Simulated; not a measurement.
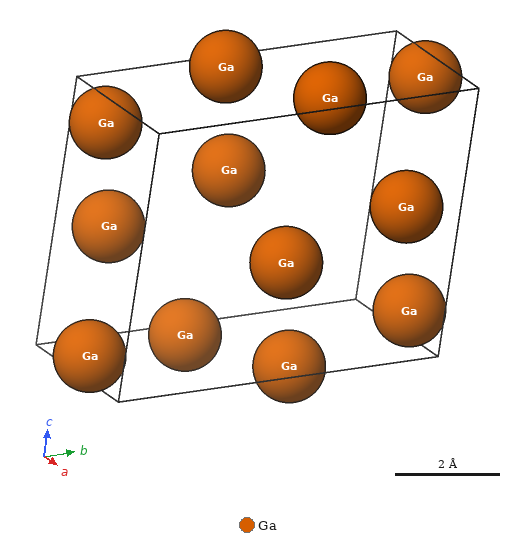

Figure 1. The input geometry (spheres-only view of the reduced cell, seen slightly off an axis).

# Ga: single-point calculation

Ga (P-1, 8 atoms in the cell), computed with DFT PBEsol, scalar-relativistic, plane waves, PAW, no spin polarisation.

The structure derives from a Materials Project entry. It belongs to a series of runs on one base structure; here: band edges of the strained film's bulk.

**Output**
```
Engine: dft, x86_64-unknown-linux-gnu
Pseudopotentials: kind: paw
Pseudopotential: Ga, paw, valence charge 13, recommended cutoff 420 eV (normal), Ga.paw
Functional definition: PBEsol
  exchange = pbesol_x
  correlation = pbesol_c
Crystal: 8 atoms, lattice volume = 153.618 Å³
Basis set: ecut = 420 eV, 2995 PW (Γ), exchange–correlation on 120×120×60 points (8 copies of the dense FFT grid, shifted against one another)
Bands: 63, of which v1, the nominal top of the filled ones, is band 52 counted from 1 (51 counted from 0)
Symmetry: 4 space group operations
Space group: P-1 (ITA 2), of the structure as read, at distance tolerance 5.4e-5 Å
k-points: 148 of 288
Non-local potential: Ga, projectors of the file, l = 0: 2, l = 1: 2, l = 2: 3, l = 3: 1
PAW form: soft (Blöchl's): semilocal exchange-correlation on the pseudo side does not see the compensation charge
PAW frozen core: Ga, regenerated for the run's functional, and the local potential with it (the file was generated under x = pbe(κ = 0.804, μ = 0.2195149727645171), c = pbe(β = 0.06672455060314922))
PAW one-centre angular grid: Ga, 590 points (default); XC on 64 Gauss nodes
Initial density: superposition of atomic densities (neutral atoms: chi_scale 0, normalization atom), corrected by the library's trained network
Initial wavefunctions: pseudopotential atomic-orbital guess
Functional: x = pbesol(κ = 0.804, μ = 0.12345679012345678), c = pbesol(β = 0.046)
SCF iter   1: F=—  HF=-29945.595804 eV  |F-HF|=—  |Δ(HF+E_count)|=         —  Δρ=1.99e-3  dr2=6.09e-3  ethr=1.77e-3  ⟨swp⟩=5.9  Hψ=32427  notcnv=0  defer=29
preconditioner: auto → Kerker (q_TF=auto, 2.557 Å⁻¹)  [metal: Δε(μ)=0.014 eV  Ē_g=15.834 eV  σ=0.100 eV  W_gap=0.08  n_scr=48 (ndim 8)  ℏωp=30.6 eV  f_vac=0.005  D(μ)=2.10/eV (n_scr^D=8)]
SCF iter   2: F=—  HF=-29945.587369 eV  |F-HF|=—  |Δ(HF+E_count)|=   8.44e-3  Δρ=1.27e-3  dr2=2.77e-3  ethr=5.85e-6  ⟨swp⟩=2.0  Hψ=17003  notcnv=0  defer=45
SCF iter   3: F=—  HF=-29945.586928 eV  |F-HF|=—  |Δ(HF+E_count)|=   4.41e-4  Δρ=4.04e-4  dr2=5.10e-4  ethr=2.66e-6  ⟨swp⟩=3.0  Hψ=16684  notcnv=0  defer=45
SCF iter   4: F=—  HF=-29945.586897 eV  |F-HF|=—  |Δ(HF+E_count)|=   3.06e-5  Δρ=2.45e-4  dr2=1.35e-4  ethr=4.90e-7  ⟨swp⟩=2.0  Hψ=16299  notcnv=0  defer=45
SCF iter   5: F=—  HF=-29945.586848 eV  |F-HF|=—  |Δ(HF+E_count)|=   4.91e-5  Δρ=2.62e-4  dr2=4.82e-5  ethr=1.29e-7  ⟨swp⟩=2.0  Hψ=16398  notcnv=0  defer=45
SCF iter   6: F=—  HF=-29945.586850 eV  |F-HF|=—  |Δ(HF+E_count)|=   2.00e-6  Δρ=7.30e-5  dr2=4.58e-6  ethr=4.64e-8  ⟨swp⟩=2.0  Hψ=14606  notcnv=0  defer=45
SCF iter   7: F=—  HF=-29945.586847 eV  |F-HF|=—  |Δ(HF+E_count)|=   3.22e-6  Δρ=2.55e-5  dr2=4.75e-7  ethr=4.40e-9  ⟨swp⟩=2.0  Hψ=16391  notcnv=0  defer=45
SCF iter   8: F=—  HF=-29945.586847 eV  |F-HF|=—  |Δ(HF+E_count)|=   1.69e-7  Δρ=1.76e-5  dr2=2.18e-7  ethr=9.62e-11  ⟨swp⟩=11.6  Hψ=63480  notcnv=0
SCF iter   9: F=-29945.586847 eV  HF=-29945.586847 eV  |F-HF|=2.14e-8  |Δ(HF+E_count)|=   1.03e-7  Δρ=4.18e-6  dr2=1.41e-8  ethr=9.62e-11  ⟨swp⟩=7.5  Hψ=57526  notcnv=0
SCF 1 converged in 9 iterations: F = -29945.586847 eV  dr2 = 1.41e-8
  greatest PAW one-centre occupation: 0.994 electrons in one spin orbital (limit 2), on the Ga atom at site 7 (counted from 0), in its partial waves of l = 2
SCF converged after 9 iterations
Free energy (F): -29945.586847 eV
Harris-Foulkes:  -29945.586847 eV  (|F-HF|=2.14e-8)
Internal energy: -29945.576297 eV  (E = F + TS)
E sigma→0 (E₀):  -29945.581572 eV
Entropy (-TS):   -0.010549 eV (-1.319 meV/atom)
Fermi energy:    9.186036 eV
--- Per-component energies (eV) ---
  E_band       = -349.212158
  E_kinetic    = 925.083268
  E_local      = -15091.540103  (includes V_loc(G=0)·N_el)
  E_nonlocal   = 3390.836531
  E_hartree    = 7075.829242
  E_xc         = -551.686591
  E_vxc        = -468.579621  (∫ρ·V_xc dr)
  E_paw        = -15576.307744  (= ΣΔE_a)
  E_vpaw       = -3256.688345  (= ΣTr[D̂ρ^β])
  E_aug_tail   = -0.000871  (compensation charges beyond the density's cutoff)
  E_ewald      = -10124.693850
  E_core_change = 6.903823  (= ΣΔE_core)
  E_smearing   = -0.010549  (= −TS)
  E_closure    = 0.000000  (closes the sum)
  Σ components = -29945.586847   (vs F -29945.586847, Δ=0.00e0)
--- Forces (eV/Å), atoms counted from 1 ---
  atom   1  Ga    -0.00099829     0.00253686    -0.00059412
  atom   2  Ga    -0.00099829     0.00253686    -0.00059412
  atom   3  Ga     0.00106171    -0.00100823    -0.00009257
  atom   4  Ga     0.00106171    -0.00100823    -0.00009257
  atom   5  Ga     0.00099829    -0.00253686     0.00059412
  atom   6  Ga     0.00099829    -0.00253686     0.00059412
  atom   7  Ga    -0.00106171     0.00100823     0.00009257
  atom   8  Ga    -0.00106171     0.00100823     0.00009257
  max |Σ_I F_I| component: 8.67e-19 eV/Å
--- Stress (GPa, compression-positive) ---
       -1.470117      -0.003206       0.048212
       -0.003206      -0.007119      -0.015610
        0.048212      -0.015610       0.023214
  P = ⅓ Tr σ = -0.4847 GPa (-4.847 kbar)
--- Band table (eV; the first three rows and the last of 148) ---
  k-point 0: bands = ["-5.9878", "-5.9807", "-5.9797", "-5.9751", "-5.9407", "-5.9386", "-5.9359", "-5.9219", "-5.9069", "-5.9040", "-5.9022", "-5.8949", "-5.8915", "-5.8809", "-5.8236", "-5.7608", "-5.7358", "-5.7277", "-5.7102", "-5.7089", "-5.7078", "-5.6948", "-5.6948", "-5.6870", "-5.6854", "-5.6444", "-5.6275", "-5.6072", "-5.6066", "-5.6051", "-5.5960", "-5.5744", "-5.5210", "-5.5100", "-5.4948", "-5.4882", "-5.4802", "-5.4494", "-5.4469", "-5.4021", "-2.0446", "1.8697", "1.9963", "2.7983", "2.8764", "4.9584", "5.3767", "7.3916", "7.4394", "7.4664", "7.6302", "8.2949", "9.4892", "9.6947", "10.0063", "10.0753", "10.1961", "14.3349", "14.6301", "15.8498", "15.8924", "16.4620", "16.5890"]
  k-point 1: bands = ["-5.9928", "-5.9852", "-5.9835", "-5.9729", "-5.9438", "-5.9326", "-5.9305", "-5.9296", "-5.9159", "-5.9061", "-5.8888", "-5.8834", "-5.8785", "-5.8703", "-5.8257", "-5.7874", "-5.7442", "-5.7364", "-5.7362", "-5.7080", "-5.6977", "-5.6871", "-5.6837", "-5.6732", "-5.6660", "-5.6455", "-5.6329", "-5.6264", "-5.6197", "-5.5945", "-5.5804", "-5.5649", "-5.5212", "-5.5104", "-5.5015", "-5.4910", "-5.4815", "-5.4522", "-5.4411", "-5.4072", "-1.9196", "1.3681", "1.7222", "3.1301", "3.6945", "3.7560", "6.4870", "6.9236", "7.3960", "7.5352", "7.5640", "7.9851", "9.6092", "10.1584", "10.3552", "10.7075", "10.7526", "13.5097", "13.9721", "14.7359", "15.0934", "15.3183", "15.8816"]
  k-point 2: bands = ["-6.0091", "-5.9851", "-5.9704", "-5.9677", "-5.9517", "-5.9493", "-5.9369", "-5.9338", "-5.9026", "-5.8985", "-5.8829", "-5.8743", "-5.8595", "-5.8385", "-5.8189", "-5.8071", "-5.7671", "-5.7647", "-5.7602", "-5.7207", "-5.6915", "-5.6702", "-5.6661", "-5.6659", "-5.6567", "-5.6492", "-5.6399", "-5.6167", "-5.6157", "-5.5934", "-5.5754", "-5.5475", "-5.5209", "-5.5175", "-5.5120", "-5.4927", "-5.4854", "-5.4594", "-5.4283", "-5.4224", "-1.5443", "0.6571", "1.5606", "2.5277", "3.7053", "4.8574", "6.2662", "6.7036", "7.3071", "7.4595", "7.9107", "8.8573", "9.9347", "10.5095", "10.5610", "11.4465", "12.4530", "12.6345", "13.0772", "13.0814", "13.2097", "13.7573", "15.1350"]
  k-point 147: bands = ["-6.0215", "-6.0215", "-5.9863", "-5.9863", "-5.9533", "-5.9533", "-5.9162", "-5.9162", "-5.9028", "-5.9028", "-5.8974", "-5.8974", "-5.8555", "-5.8555", "-5.8176", "-5.8176", "-5.7977", "-5.7977", "-5.7073", "-5.7073", "-5.6958", "-5.6958", "-5.6547", "-5.6547", "-5.6157", "-5.6157", "-5.6070", "-5.6070", "-5.5932", "-5.5932", "-5.5500", "-5.5500", "-5.5224", "-5.5224", "-5.5034", "-5.5034", "-5.4704", "-5.4704", "-5.4374", "-5.4374", "0.1656", "0.1656", "2.6930", "2.6930", "3.1559", "3.1559", "4.5093", "4.5093", "7.1460", "7.1460", "7.6280", "7.6280", "10.9661", "10.9661", "11.1087", "11.1087", "12.8250", "12.8250", "14.0329", "14.0329", "14.5557", "14.5557", "15.0058"]
```

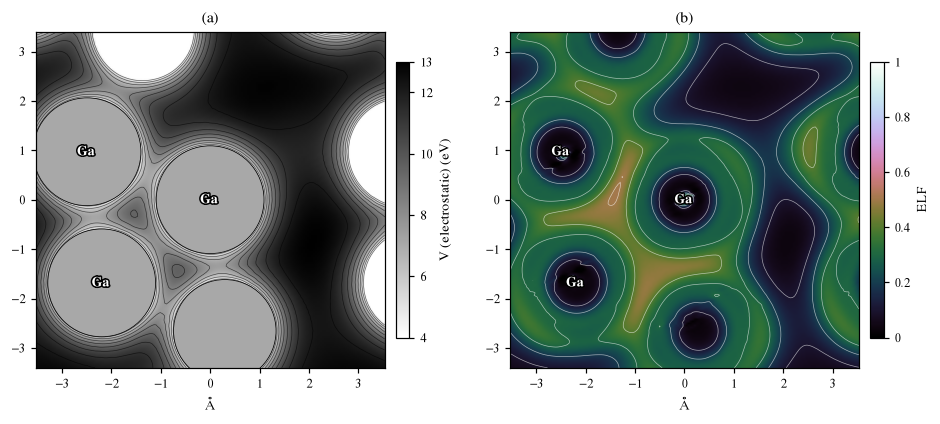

Figure 2. (a) electrostatic potential (local pseudopotential plus Hartree) felt by an electron; (b) electron localisation function on the (111) plane of the calculation cell. Grey discs, where drawn, cover atomic cores. Atoms in the plane: Ga. The strong features right at Ga lie inside the PAW spheres (semicore, d or f shells) and say nothing about bonding. Outside the cores the potential energy rises away from the atoms and is highest about 2.2 Å from the nearest atoms; outside the discs it spans about 9 eV, and its zero is arbitrary. The fields are those of the smooth PAW valence density.

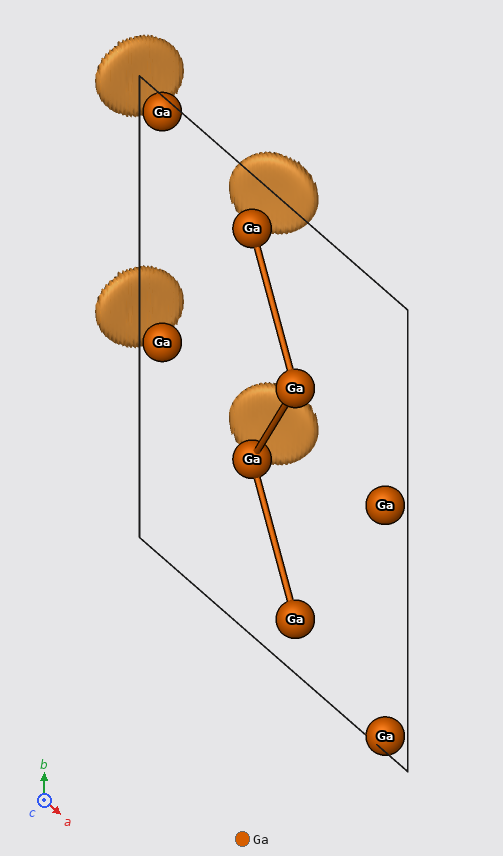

Figure 3. Isosurface of the ELF at 0.55 (orange), seen along the c axis. Core shells and regions of very low density are left out. Sticks mark near contacts. The outline is the calculation cell. The ELF exceeds this value in four regions between bonded Ga–Ga atoms (shared pairs), counted in one cell of 8 atoms.  Values along the shortest contacts: Ga–Ga (2.49 Å): the ELF peaks at about 0.65 between the atoms. Ga–Ga (2.66 Å): the ELF is about 0.50 at the midpoint, as expected for metallic bonding.

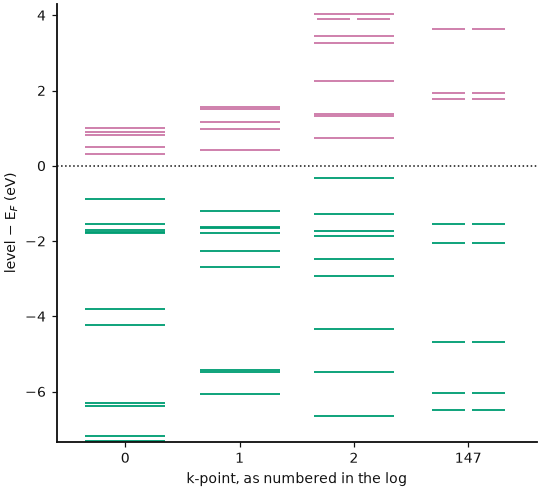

Figure 4. Kohn–Sham levels near the Fermi level (dotted) at the few k-points that the log prints; levels within 0.02 eV of each other stand side by side. The system is metallic on the full mesh.

This output came from the following input.

**The input**
```yaml
crystal:
  lattice:
    - [8.9460075444, 5.8814e-06, -0.0049316404]
    - [5.8814e-06, 8.9459834563, 0.0213378589]
    - [3.3124366372, 2.2410700399, 1.9230097101]
  atoms:
    - { symbol: Ga, position: [0.5804437785, 0.1174662345, 0.5267069162] }
    - { symbol: Ga, position: [0.5804437785, 0.6174662345, 0.5267069162] }
    - { symbol: Ga, position: [0.0845330291, 0.9655754489, 0.1401145] }
    - { symbol: Ga, position: [0.0845330291, 0.4655754489, 0.1401145] }
    - { symbol: Ga, position: [0.4195562215, 0.8825337655, 0.4732930838] }
    - { symbol: Ga, position: [0.4195562215, 0.3825337655, 0.4732930838] }
    - { symbol: Ga, position: [0.9154669709, 0.0344245511, 0.8598855] }
    - { symbol: Ga, position: [0.9154669709, 0.5344245511, 0.8598855] }
basis:
  ecutwfc: 420
kpoints:
  mp_grid: { grid: [4, 4, 18] }
hamiltonian:
  xc: pbesol
scf:
  occupations: { method: gaussian, width: 0.1 }
output:
  forces: true
  stress: true
  eigenvalues: true
  write_density: true
  write_potential: true
  elf: true
  volumetric_format: npy
```

Run as:
```bash
dft run input.yaml --threads 8 --pin off --max-ram 28672MiB --backend cpu --events-out ev --progress --plain --runs-dir out
```

**Summary**

| quantity | value |
| --- | --- |
| outcome | converged |
| space group (tolerance 0.01 Å) | P-1 (2) |
| electrons treated | 104 |
| free energy | −29945.5868 eV |
| Fermi energy | 9.186 eV |
| gap on the k-point mesh | none (metallic) |
| pressure | −0.48 GPa |
| largest force (length of the vector) | 0.003 eV/Å |
| hardware | 8 threads of Intel Xeon (Sapphire Rapids), 192 GiB of memory available, shared host |
| wall time | 18 s (CPU time 2.1 min) |
| peak memory | 1.5 GiB |
